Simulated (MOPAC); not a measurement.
# C2H3Cl3 (1,1,1-trichloroethane) at PM7-HH

Aim: the adiabatic ionisation energy of C2H3Cl3 (1,1,1-trichloroethane) at PM7-HH, from 2 runs. 

The results are computed with MOPAC 23.2.5.

3 further runs of the same task are left out: 3 set aside as unsound or not needed.

**Experimental background.**

NIST CCCBDB quotes, for the gas: dipole moment 1.78 D.

CRC Handbook of Chemistry and Physics quotes, for the gas at 298.15 K: heat of formation -34.5 kcal/mol.

The results are compared with them further down.

## (1) The system as given

C2H3Cl3 has 8 atoms, charge 0, and is taken as a singlet. As SMILES, `CC(Cl)(Cl)Cl`. All atoms were displaced at random from a relaxed shape. The run starts from this shape.

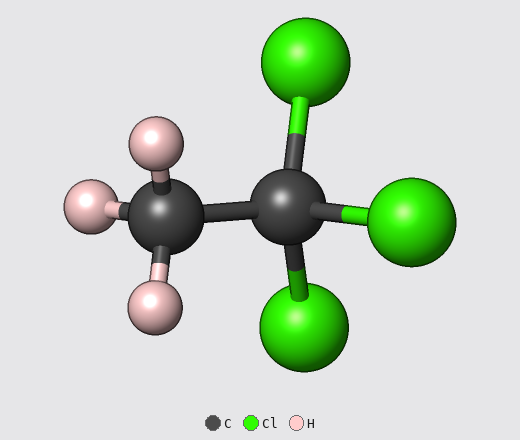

The structure, seen from a chosen angle (carbon dark grey, chlorine green, hydrogen pink).

## (2) A geometry optimisation at PM7-HH

Contents of calc.mop:

```
DISP GRADIENTS MULLIK CYCLES=300 GNORM=0.01 PM7-HH THREADS=1 AUX(PRECISION=6)
PM7-HH optimise
CC(Cl)(Cl)Cl
C     -0.207940 +1    -0.404719 +1     0.710545 +1
C      0.140890 +1     0.296707 +1    -0.558705 +1
Cl    -0.252879 +1     2.045232 +1    -0.437759 +1
Cl    -0.755547 +1    -0.364572 +1    -1.943548 +1
Cl     1.898539 +1     0.146134 +1    -0.895897 +1
H     -1.262540 +1    -0.321810 +1     0.904031 +1
H      0.031080 +1    -1.469015 +1     0.626548 +1
H      0.362691 +1     0.006652 +1     1.570243 +1
```

The run is started by

```sh
$ mopac calc.mop
```

calc.out:

```text
MOPAC v23.2.5
PM7-HH CALCULATION RESULTS
[...]
 *  GNORM      - EXIT WHEN GRADIENT NORM DROPS BELOW 0.010
[...]
           Empirical Formula: C2 H3 Cl3  =     8 atoms
      MOLECULAR POINT GROUP   :   C1
[...]
 CYCLE:     1 TIME:   0.008 TIME LEFT:  2.00D  GRAD.:    53.446 HEAT: -29.44812
[...]
 CYCLE:    52 TIME:   0.008 TIME LEFT:  2.00D  GRAD.:     0.086 HEAT: -31.08911
[...]
     SCF FIELD WAS ACHIEVED
[...]
                              SUM =        -31.08911 KCAL/MOL = FINAL HEAT OF FORMATION
          TOTAL ENERGY            =      -1087.22631 EV
          ELECTRONIC ENERGY       =      -3372.62229 EV
          CORE-CORE REPULSION     =       2285.39598 EV
          COSMO AREA              =        130.44 SQUARE ANGSTROMS
          COSMO VOLUME            =        125.28 CUBIC ANGSTROMS
          GRADIENT NORM           =          0.08565          =       0.03028 PER ATOM
          IONIZATION POTENTIAL    =         11.596946 EV
          HOMO LUMO ENERGIES (EV) =        -11.597 -0.603
          NO. OF FILLED LEVELS    =         16
          MOLECULAR WEIGHT        =        133.4047         POINT GROUP:  C3v
[...]
                             CARTESIAN COORDINATES
   1    C       -0.209268660    -0.408582398     0.706313137
   2    C        0.147110712     0.305844802    -0.557471901
   3   Cl       -0.238184503     2.027835701    -0.443840267
   4   Cl       -0.741380861    -0.359193062    -1.934119101
   5   Cl        1.874760805     0.158301426    -0.904098429
   6    H       -1.305983475    -0.316649213     0.925302861
   7    H        0.037122034    -1.500944503     0.634218709
   8    H        0.353061434     0.014323030     1.580439603
           Empirical Formula: C2 H3 Cl3  =     8 atoms
      MOLECULAR POINT GROUP   :   C3v
[...]
              NET ATOMIC CHARGES AND DIPOLE CONTRIBUTIONS
  ATOM NO.   TYPE          CHARGE      No. of ELECS.   s-Pop       p-Pop       d-Pop
    1          C          -0.493177        4.4932     1.06832     3.42486
    2          C           0.184642        3.8154     1.18131     2.63405
    3         Cl          -0.089976        7.0900     1.98636     5.09722     0.00639
    4         Cl          -0.090065        7.0901     1.98637     5.09731     0.00639
    5         Cl          -0.090030        7.0900     1.98637     5.09727     0.00639
    6          H           0.192870        0.8071     0.80713
    7          H           0.192870        0.8071     0.80713
    8          H           0.192869        0.8071     0.80713
 DIPOLE           X         Y         Z       TOTAL
 POINT-CHG.    -0.609    -1.221     2.161     2.556
 HYBRID        -0.005    -0.009     0.016     0.019
 SUM           -0.614    -1.230     2.177     2.575
[...]
 * JOB ENDED NORMALLY *
[...]
```

Run time: 0.28 s. Hardware: 1 thread of Arm Neoverse V1, shared host.

Steps, from the record of the run:

| step | energy from the first frame kept (eV) | largest force (eV/Å) |
| --- | --- | --- |
| 0 | 0.0000 | 1.3476 |
| 3 | -0.0685 | 0.1800 |
| 6 | -0.0708 | 0.0447 |
| 9 | -0.0711 | 0.0180 |
| 12 | -0.0711 | 0.0091 |
| 15 | -0.0712 | 0.0018 |
| 18 | -0.0712 | 0.0007 |
| 21 | -0.0712 | 0.0009 |
| 24 | -0.0711 | 0.0135 |
| 27 | -0.0712 | 0.0007 |
| 30 | -0.0712 | 0.0006 |
| 33 | -0.0712 | 0.0008 |
| 36 | -0.0712 | 0.0007 |
| 39 | -0.0708 | 0.0270 |
| 42 | -0.0712 | 0.0015 |
| 45 | -0.0712 | 0.0007 |
| 48 | -0.0708 | 0.0224 |
| 51 | -0.0712 | 0.0017 |

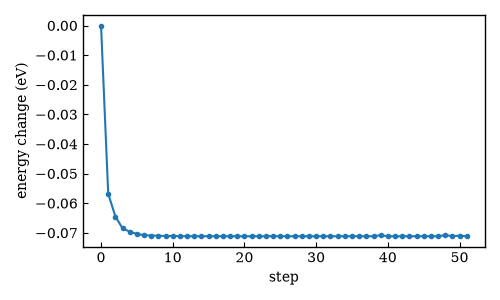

Energy along the run.

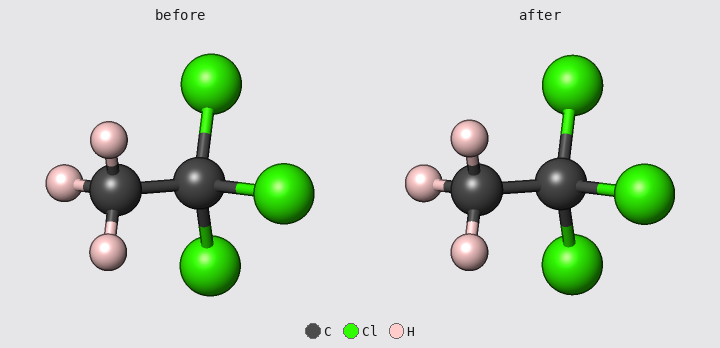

Before and after, at one scale.

After the run. Bond lengths: C1–C2 1.495 Å, C2–Cl3 1.768 Å, C2–Cl4 1.768 Å, C2–Cl5 1.768 Å, C1–H6 1.122 Å, C1–H7 1.122 Å, C1–H8 1.122 Å. Some angles: C1–C2–Cl3 111.0°, C1–C2–Cl4 111.0°, C1–C2–Cl5 111.0°, Cl3–C2–Cl4 107.9°, Cl3–C2–Cl5 107.9°, Cl4–C2–Cl5 107.9°, C2–C1–H6 111.0°, C2–C1–H7 111.0°, C2–C1–H8 111.0°, H6–C1–H7 107.9°.

## (3) The doublet cation: a structure relaxation at PM7-HH

Contents of calc.mop:

```
gnorm=0.05 charge=1 uhf cycles=300 disp pm7-hh threads=1 aux(precision=6)
C2H3Cl3

C     -0.209269 1    -0.408582 1     0.706313 1
C      0.147111 1     0.305845 1    -0.557472 1
Cl    -0.238185 1     2.027836 1    -0.443840 1
Cl    -0.741381 1    -0.359193 1    -1.934119 1
Cl     1.874761 1     0.158301 1    -0.904098 1
H     -1.305983 1    -0.316649 1     0.925303 1
H      0.037122 1    -1.500945 1     0.634219 1
H      0.353061 1     0.014323 1     1.580440 1
```

The run is started by

```sh
$ mopac calc.mop
```

calc.out:

```text
MOPAC v23.2.5
PM7-HH CALCULATION RESULTS
[...]
 *  GNORM      - EXIT WHEN GRADIENT NORM DROPS BELOW 0.050
[...]
           Empirical Formula: C2 H3 Cl3  =     8 atoms
      MOLECULAR POINT GROUP   :   C3v
[...]
 CYCLE:     1 TIME:   0.133 TIME LEFT:  2.00D  GRAD.:    48.430 HEAT:  229.1555
[...]
 CYCLE:    63 TIME:   0.008 TIME LEFT:  2.00D  GRAD.:     0.033 HEAT:  225.4090
[...]
     SCF FIELD WAS ACHIEVED
[...]
                              SUM =        225.40904 KCAL/MOL = FINAL HEAT OF FORMATION
          TOTAL ENERGY            =      -1076.10480 EV
          ELECTRONIC ENERGY       =      -3336.99823 EV
          CORE-CORE REPULSION     =       2260.89343 EV
          COSMO AREA              =        131.58 SQUARE ANGSTROMS
          COSMO VOLUME            =        126.44 CUBIC ANGSTROMS
          GRADIENT NORM           =          0.03305          =       0.01168 PER ATOM
          IONIZATION POTENTIAL    =         16.660244 EV
          ALPHA SOMO LUMO (EV)    =        -16.676 -7.408
          BETA  SOMO LUMO (EV)    =        -16.660 -9.820
          NO. OF ALPHA ELECTRONS  =         16
          NO. OF BETA  ELECTRONS  =         15
          MOLECULAR WEIGHT        =        133.4047         POINT GROUP:  Cs
[...]
                             CARTESIAN COORDINATES
   1    C       -0.226918050    -0.418346344     0.665608203
   2    C        0.289711308     0.431281619    -0.411688257
   3   Cl       -0.224230520     2.040713531    -0.454847671
   4   Cl       -0.813021776    -0.435827527    -1.961614106
   5   Cl        1.883735139     0.178397908    -0.913062652
   6    H       -1.336579352    -0.317598380     0.848853136
   7    H        0.017522859    -1.515126694     0.553929220
   8    H        0.260819791    -0.110913952     1.655961448
           Empirical Formula: C2 H3 Cl3  =     8 atoms
      MOLECULAR POINT GROUP   :   Cs
[...]
              NET ATOMIC CHARGES AND DIPOLE CONTRIBUTIONS
  ATOM NO.   TYPE          CHARGE      No. of ELECS.   s-Pop       p-Pop       d-Pop
    1          C          -0.542251        4.5423     1.07023     3.47203
    2          C           0.152909        3.8471     1.23078     2.61631
    3         Cl           0.158654        6.8413     1.98735     4.84704     0.00696
    4         Cl           0.353659        6.6463     1.99415     4.64604     0.00615
    5         Cl           0.158588        6.8414     1.98735     4.84711     0.00696
    6          H           0.229090        0.7709     0.77091
    7          H           0.229181        0.7708     0.77082
    8          H           0.260169        0.7398     0.73983
 DIPOLE           X         Y         Z       TOTAL
 POINT-CHG.    -1.508    -2.010     1.232     2.799
 HYBRID        -0.078    -0.066    -0.092     0.138
 SUM           -1.587    -2.077     1.140     2.851
[...]
                    (S**2)  =    0.751473
[...]
 * JOB ENDED NORMALLY *
[...]
```

Run time: 0.68 s. Hardware: 1 thread of Arm Neoverse V1, shared host.

Steps, from the record of the run:

| step | energy from the first frame kept (eV) | largest force (eV/Å) |
| --- | --- | --- |
| 0 | 0.0000 | 1.6270 |
| 3 | -0.1121 | 0.9253 |
| 6 | -0.1414 | 0.1605 |
| 9 | -0.1546 | 0.1035 |
| 12 | -0.1580 | 0.0730 |
| 15 | -0.1602 | 0.0279 |
| 18 | -0.1619 | 0.0664 |
| 21 | -0.1622 | 0.0146 |
| 24 | -0.1623 | 0.0060 |
| 27 | -0.1623 | 0.0066 |
| 30 | -0.1623 | 0.0018 |
| 33 | -0.1624 | 0.0048 |
| 36 | -0.1622 | 0.0842 |
| 39 | -0.1624 | 0.0022 |
| 42 | -0.1624 | 0.0044 |
| 45 | -0.1624 | 0.0026 |
| 48 | -0.1624 | 0.0074 |
| 51 | -0.1625 | 0.0026 |
| 54 | -0.1624 | 0.0157 |
| 57 | -0.1625 | 0.0090 |
| 60 | -0.1625 | 0.0014 |
| 62 | -0.1625 | 0.0008 |

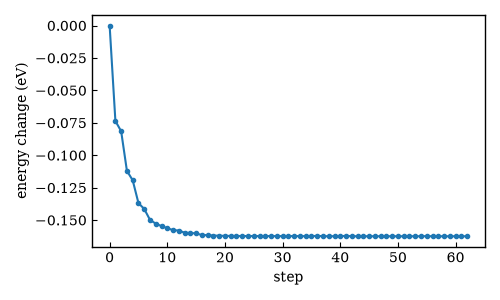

Energy along the run.

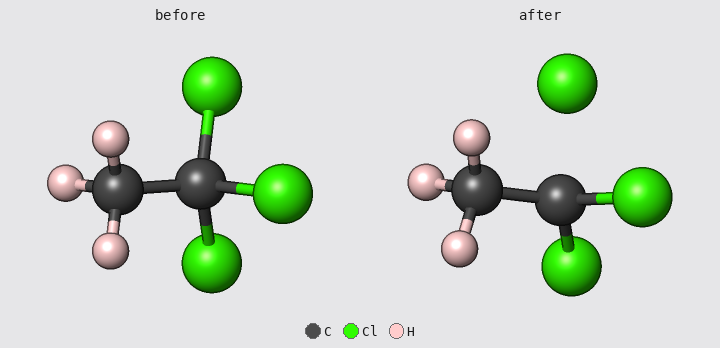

Before and after, at one scale.

After the run. Bond lengths: C1–C2 1.466 Å, C2–Cl3 1.690 Å, C2–Cl4 2.090 Å, C2–Cl5 1.690 Å, C1–H6 1.129 Å, C1–H7 1.129 Å, C1–H8 1.146 Å. Some angles: C1–C2–Cl3 117.6°, C1–C2–Cl4 96.8°, C1–C2–Cl5 117.6°, Cl3–C2–Cl4 102.5°, Cl3–C2–Cl5 114.9°, Cl4–C2–Cl5 102.4°, C2–C1–H6 114.4°, C2–C1–H7 114.5°, C2–C1–H8 109.2°, H6–C1–H7 108.4°.

## (4) Summary of results

At PM7-HH:

| quantity | value |
| --- | --- |
| run 1, PM7-HH: total energy at the end | -39.95483 Eh |
| run 1, PM7-HH: dipole moment | 2.57 D |
| run 1, PM7-HH: HOMO energy | -11.60 eV |
| run 1, PM7-HH: LUMO energy | -0.60 eV |
| run 1, PM7-HH: HOMO–LUMO gap | 10.99 eV |
| run 1, PM7-HH: dispersion energy | -1.46 kJ/mol |
| run 1, PM7-HH: heat of formation | -31.1 kcal/mol |
| doublet cation: total energy at the end | -39.54612 Eh |
| doublet cation: HOMO energy (over α and β) | -16.66 eV |
| doublet cation: LUMO energy (over α and β) | -9.82 eV |
| doublet cation: dispersion energy | -1.58 kJ/mol |
| doublet cation: heat of formation | 225.4 kcal/mol |
| doublet cation: ⟨S²⟩ | 0.751 |
| adiabatic ionisation energy (to the doublet cation, no zero-point term) | 11.123 eV |

What this shows: The adiabatic ionisation energy (to the doublet cation, no zero-point term) is 11.12 eV (1073 kJ/mol). The optimisation (run 1, PM7-HH) took 51 steps and changed the energy by -0.071 eV. Mulliken charges (run 1, PM7-HH) run from -0.74 on C1 to +0.21 on H8. The measured dipole moment is 1.78 D (NIST CCCBDB); the computed value is 0.79 D (45 %) too high. The measured heat of formation at 298 K is -34.5 kcal/mol (CRC Handbook of Chemistry and Physics); the method is off by +3.4 kcal/mol. The optimisation (doublet cation) took 62 steps and changed the energy by -0.162 eV.
